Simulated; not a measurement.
# SnS (Pnma): given cell or relaxed cell?

How far does the choice of cell move the gap? The case is SnS (Pnma).

Main program and level: unnamed code; PBE, HSE06 and G0W0, plane waves, PAW.

**Experimental background.**

- Gap 1.16 eV: fundamental indirect gap E0 (VBM on Gamma-X to CBM on Gamma-Y); x-polarised optical absorption, Tauc plot; 20 K; bulk crystal (exfoliated Bridgman single crystal, intrinsic p-type) (“Linear dichroism of the optical properties of SnS and SnSe van der Waals crystals”, 2024, arxiv:2409.17412).

- Gap 1.29 eV: direct gap from Tauc plot, p-type film, Tsub 333 C; UV-Vis-IR transmittance, Tauc plot; film (RF-sputtered Cl-containing p-type film without S plasma, 190 nm) on SiO2 glass (“n-type electrical conduction in SnS thin films”, 2021, arxiv:2107.05280).

- Gap 1.07 eV: experimental band gap of bulk SnS, quoted; ceramic (bulk SnS from earlier work) (quoted in “Enhanced Thermoelectric Performance of Tin(II) Sulfide Thin Films Prepared by Aerosol Assisted Chemical Vapor Deposition”, 2023, pmc:10131136).

- Gap 1.48 eV: direct optical gap for light polarized along armchair (y), Gamma-Y valley, Tauc plot; polarized reflection/transmission, direct Tauc plot; 300 K; bulk crystal (“Accessing valley degree of freedom in bulk Tin(II) sulfide at room temperature”, 2018, pmc:5899090).

- Gap 1.09 eV: fundamental indirect gap at room temperature; optical absorption; 300 K; bulk crystal (exfoliated Bridgman single crystal) (“Linear dichroism of the optical properties of SnS and SnSe van der Waals crystals”, 2024, arxiv:2409.17412).

This is a selection; 5 further reports are not listed.

Most raw output is cut from this account.

### Step 1. Starting point

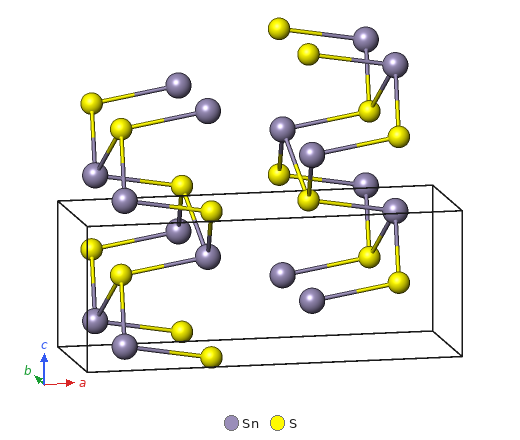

The cell as given, slightly off an axis (tin purple, sulfur yellow). 1×2×2 cells are drawn.

The cell and positions come from the Crystallography Open Database and are kept as given unless a step says otherwise. The default PAW set here is soft_2. Its files were made with PBE.

### Step 2. PBE bands at the given cell

The cheap functional maps the bands first; the places of the edges decide which points the dearer methods must see.

This step: DFT, PBE, plane waves, PAW.

input.yaml reads:

```yaml
crystal:
  lattice:
    - [11.2, 0.0, 0.0]
    - [0.0, 3.987, 0.0]
    - [0.0, 0.0, 4.334]
  atoms:
    - { symbol: Sn, position: [0.1194, 0.25, 0.1198] }
    - { symbol: Sn, position: [0.3806, 0.75, 0.6198] }
    - { symbol: Sn, position: [0.6194, 0.25, 0.3802] }
    - { symbol: Sn, position: [0.8806, 0.75, 0.8802] }
    - { symbol: S, position: [0.8508, 0.25, 0.4793] }
    - { symbol: S, position: [0.6492, 0.75, 0.9793] }
    - { symbol: S, position: [0.3508, 0.25, 0.0207] }
    - { symbol: S, position: [0.1492, 0.75, 0.5207] }
kpoints:
  mp_grid: { grid: [2, 6, 6] }
  band_path:
    path:
      - [[0.0, 0.0, 0.0], [0.5, 0.0, 0.0], [0.5, 0.5, 0.0], [0.0, 0.5, 0.0], [0.0, 0.0, 0.0], [0.0, 0.0, 0.5], [0.5, 0.0, 0.5], [0.5, 0.5, 0.5], [0.0, 0.5, 0.5], [0.0, 0.0, 0.5]]
      - [[0.5, 0.0, 0.0], [0.5, 0.0, 0.5]]
      - [[0.0, 0.5, 0.0], [0.0, 0.5, 0.5]]
      - [[0.5, 0.5, 0.0], [0.5, 0.5, 0.5]]
    npoints: 10
hamiltonian:
  xc: pbe
scf:
  occupations: { method: fermi_dirac, width: 0.02 }
  n_extra_bands: 6
output:
  eigenvalues: true
  write_density: true
  write_potential: true
  elf: true
  volumetric_format: npy
```

On the command line:

```
> dft run input.yaml --threads 3 --pin off --max-ram 92160MiB --backend cuda --events-out ev --progress --plain --runs-dir out --devices 1 --max-vram 13GiB
```

Elapsed: 13 s, on 1 × NVIDIA H100 80GB HBM3 (shared by 6 runs) with 3 threads of AMD EPYC 7R13 (Zen 3), shared host; peak memory 1 GiB; 6.2 s of CPU time.

This step gave:

```
filled bands         : 40
gap                  : 0.7719 eV
valence top at       : k = (0.000, 0.000, 0.450)
conduction bottom at : k = (0.000, 0.333, 0.000)
least direct gap     : 0.9329 eV
```

The gap is indirect, with the least direct gap 0.16 eV higher.

### Step 3. The relaxed cell

Cell and ions were relaxed with PBE-D3(BJ); that run is not shown. It left this cell:

Symmetry: Pnma, No. 62, orthorhombic system. The conventional cell has a = 11.192 Å, b = 4.003 Å, c = 4.256 Å, α = 90.00°, β = 90.00°, γ = 90.00°. Nearest to Sn lie 5 S at 2.64 to 3.22 Å. S has 5 Sn at 2.64 to 3.22 Å nearest. Farther neighbours and most contacts between anions are not listed.

### Step 4. PBE at the relaxed cell

The cell differs from the one that the last finished run ended in (b 3.987 → 4.003 Å, c 4.334 → 4.256 Å; other edges change by under 0.2 %).

input.yaml, the sections that differ from step 2:

```yaml
crystal:
  lattice:
    - [11.1921235084, 0.0, 0.0]
    - [0.0, 4.0034111601, 0.0]
    - [0.0, 0.0, 4.2556741565]
  atoms:
    - { symbol: Sn, position: [0.1188037912, 0.25, 0.1094743768] }
    - { symbol: Sn, position: [0.3811962088, 0.75, 0.6094743768] }
    - { symbol: Sn, position: [0.6188037912, 0.25, 0.3905256232] }
    - { symbol: Sn, position: [0.8811962088, 0.75, 0.8905256232] }
    - { symbol: S, position: [0.8521855501, 0.25, 0.4775288023] }
    - { symbol: S, position: [0.6478144499, 0.75, 0.9775288023] }
    - { symbol: S, position: [0.3521855501, 0.25, 0.0224711977] }
    - { symbol: S, position: [0.1478144499, 0.75, 0.5224711977] }
output:
  eigenvalues: true
# kpoints, hamiltonian, scf: as in step 2
```

The job ended after 15 s (1 × NVIDIA H100 80GB HBM3 (shared by 6 runs) with 3 threads; peak memory 0.96 GiB; 12 s of CPU time).

This step gave:

```yaml
gap: 0.6936 eV
valence_top_at: k = (0.000, 0.000, 0.450)
conduction_bottom_at: k = (0.000, 0.333, 0.000)
least_direct_gap: 0.8186 eV
```

The gap is indirect, with the least direct gap 0.13 eV higher.

### Step 5. HSE06 at the relaxed cell

HSE06 mixes in a quarter of exact exchange at short range. Exchange couples all pairs of k points, which makes a full band path dear, so levels are read on the mesh and at chosen points.

This step: DFT, HSE06, plane waves, PAW.

input.yaml, the sections that differ from step 4:

```yaml
kpoints:
  mp_grid: { grid: [2, 4, 4] }
  band_path:
    path:
      - [0.0, 0.0, 0.0]
      - [0.5, 0.0, 0.0]
      - [0.5, 0.5, 0.0]
      - [0.0, 0.5, 0.0]
      - [0.0, 0.0, 0.5]
      - [0.5, 0.0, 0.5]
      - [0.5, 0.5, 0.5]
      - [0.0, 0.5, 0.5]
      - [0.0, 0.0, 0.45]
      - [0.0, 0.3333333333, 0.0]
      - [0.0, 0.3, 0.0]
    npoints: 1
hamiltonian:
  xc: hse06
scf:
  occupations: { method: fixed }
  n_extra_bands: 6
# crystal, output: as in step 4
```

Wall time 49 s (1 × NVIDIA H100 80GB HBM3 (shared by 6 runs) with 3 threads); peak memory 1.5 GiB; 61 s of CPU time.

Numbers from this step:

```
gap                  : 1.032 eV
valence top at       : k = (0.000, 0.000, 0.450)
conduction bottom at : k = (0.000, 0.333, 0.000)
least direct gap     : 1.254 eV
```

The gap stands +0.34 eV against PBE.

### Step 6. G0W0 at the relaxed cell

Now the one-shot GW correction: screening in the RPA, then the self-energy of the levels asked for.

This step: G0W0 on PBE, plane waves, PAW.

Changes to input.yaml since step 5:

```diff
@@ -16,22 +16,11 @@
   mp_grid: { grid: [2, 4, 4] }
-  band_path:
-    path:
-      - [0.0, 0.0, 0.0]
-      - [0.5, 0.0, 0.0]
-      - [0.5, 0.5, 0.0]
-      - [0.0, 0.5, 0.0]
-      - [0.0, 0.0, 0.5]
-      - [0.5, 0.0, 0.5]
-      - [0.5, 0.5, 0.5]
-      - [0.0, 0.5, 0.5]
-      - [0.0, 0.0, 0.45]
-      - [0.0, 0.3333333333, 0.0]
-      - [0.0, 0.3, 0.0]
-    npoints: 1
 hamiltonian:
-  xc: hse06
+  xc: pbe
 scf:
   occupations: { method: fixed }
-  n_extra_bands: 6
-output:
-  eigenvalues: true
+gw:
+  n_empty_bands: 485
+  ecut_chi: 108
+  qp_bands: [v2, c2]
+  qp_kpoints: band_edges
+  screening: { model: contour_deformation }
```

Elapsed: 31 s, on 1 × NVIDIA H100 80GB HBM3 (shared by 6 runs) with 3 threads; peak memory 2.4 GiB; 40 s of CPU time.

Numbers from this step:

```
bands summed                                 : 525
RPA ε∞ on this mesh (eigenvalues)            : 13.42, 14.57, 18.95
plane waves in the screening matrix          : 491
G0W0 gap on the mesh                         : 1.097 eV
k of the valence top                         : -0.5, 0, -0.5
k of the conduction bottom                   : 0, 0, 0
starting gap on the mesh                     : 0.8291 eV
least direct G0W0 gap on the computed points : 1.660 eV
```

The gap on the mesh goes from 0.83 eV to 1.10 eV, a correction of +0.27 eV. Between the two edge states, bare exchange in place of the xc potential would open the gap by 4.07 eV, and correlation takes back 3.80 eV. The start differs from the 0.69 eV found before because this mesh misses an edge.

### Step 7. G0W0 at the given cell

input.yaml reads:

```yaml
crystal:
  lattice:
    - [11.2, 0.0, 0.0]
    - [0.0, 3.987, 0.0]
    - [0.0, 0.0, 4.334]
  atoms:
    - { symbol: Sn, position: [0.1194, 0.25, 0.1198] }
    - { symbol: Sn, position: [0.3806, 0.75, 0.6198] }
    - { symbol: Sn, position: [0.6194, 0.25, 0.3802] }
    - { symbol: Sn, position: [0.8806, 0.75, 0.8802] }
    - { symbol: S, position: [0.8508, 0.25, 0.4793] }
    - { symbol: S, position: [0.6492, 0.75, 0.9793] }
    - { symbol: S, position: [0.3508, 0.25, 0.0207] }
    - { symbol: S, position: [0.1492, 0.75, 0.5207] }
kpoints:
  mp_grid: { grid: [2, 4, 4] }
hamiltonian:
  xc: pbe
scf:
  occupations: { method: fixed }
gw:
  n_empty_bands: 493
  ecut_chi: 108
  qp_bands: [v2, c2]
  qp_kpoints: band_edges
  screening: { model: contour_deformation }
```

Wall time 30 s (1 × NVIDIA H100 80GB HBM3 (shared by 6 runs) with 3 threads); peak memory 2.5 GiB.

Numbers from this step:

```yaml
bands_summed: 533
rpa_eps_infinity_on_this_mesh_eigenvalues: 12.52, 13.16, 17.38
plane_waves_in_the_screening_matrix: 491
g0w0_gap_on_the_mesh: 1.282 eV
k_of_the_valence_top: -0.5, 0, -0.5
k_of_the_conduction_bottom: 0, 0, 0
starting_gap_on_the_mesh: 0.9894 eV
least_direct_g0w0_gap_on_the_computed_points: 1.733 eV
```

The gap on the mesh goes from 0.99 eV to 1.28 eV, a correction of +0.29 eV. Between the two edge states, bare exchange in place of the xc potential would open the gap by 4.16 eV, and correlation takes back 3.87 eV. The start differs from the 0.77 eV found before because this mesh misses an edge.

### Step 8. Together

G0W0 rows are gaps on the mesh, lowered by the amount that the mesh misses the start's edges, a rough step that assumes the same correction there.

| level | given cell (eV) | relaxed cell (eV) | change (eV) |
| --- | --- | --- | --- |
| PBE | 0.77 | 0.69 | −0.08 |
| HSE06 | - | 1.03 | - |
| G0W0@PBE | 1.06 | 0.96 | −0.10 |

### Step 9. Summary of results

- volume change: −1.5 %
- PBE, given cell: 0.77 eV
- PBE, relaxed cell: 0.69 eV
- HSE06, relaxed cell: 1.03 eV
- G0W0@PBE, relaxed cell: 0.96 eV
- G0W0@PBE, given cell: 1.06 eV
- known limits: not at the basis limit; no spin-orbit coupling; coarse k mesh

**Reading.** Relaxation changes the volume by −1.5 % and the gap by −0.08 eV (PBE) and −0.10 eV (G0W0@PBE). Against experiment, by G0W0@PBE at the given cell: the gap of 1.06 eV lies −0.10 eV from the measured 1.16 eV (indirect, 20 K, 2024); the gap of 1.06 eV lies −0.01 eV from the measured 1.07 eV (kind not stated, quoted 2023); the gap of 1.06 eV lies −0.03 eV from the measured 1.09 eV (indirect, 300 K, 2024). The calculation has static nuclei and no excitons; a measured gap holds zero-point and thermal motion, which mostly lowers it. Bands and cutoff are finite, so the gap is not at the basis limit. The miss can reach some tenths of an eV and take either sign; the mesh is an error of its own. The 2×4×4 mesh is coarse for this cell (its supercell is 16 Å along the shortest edge). The RPA ε∞ on it, from the PBE start, is 12.52, 13.16 and 17.38; such meshes misread the long-range screening, most where the gap is narrow. The many-body steps are scalar-relativistic: spin-orbit coupling is not in them.

[Paths, hosts, dates, memory and timing lines, banners, echoed tables and standing remarks are left out of the program output.]

[Logs are printed without paths, hosts, clocks, repeated set-up lines and the standing remarks that a program may print on its own settings, such as how far it seeks lower states.]

[Runs of the session that timed out or met a known fault of the program may be left out.]

[Cells called generated may have been cut or substituted from an entry of the Crystallography Open Database or the Materials Project.]

[Hosts, paths, dates, database ids (printed as entryN), source tags and the programs' standing remarks are cut or masked in the printed files.]
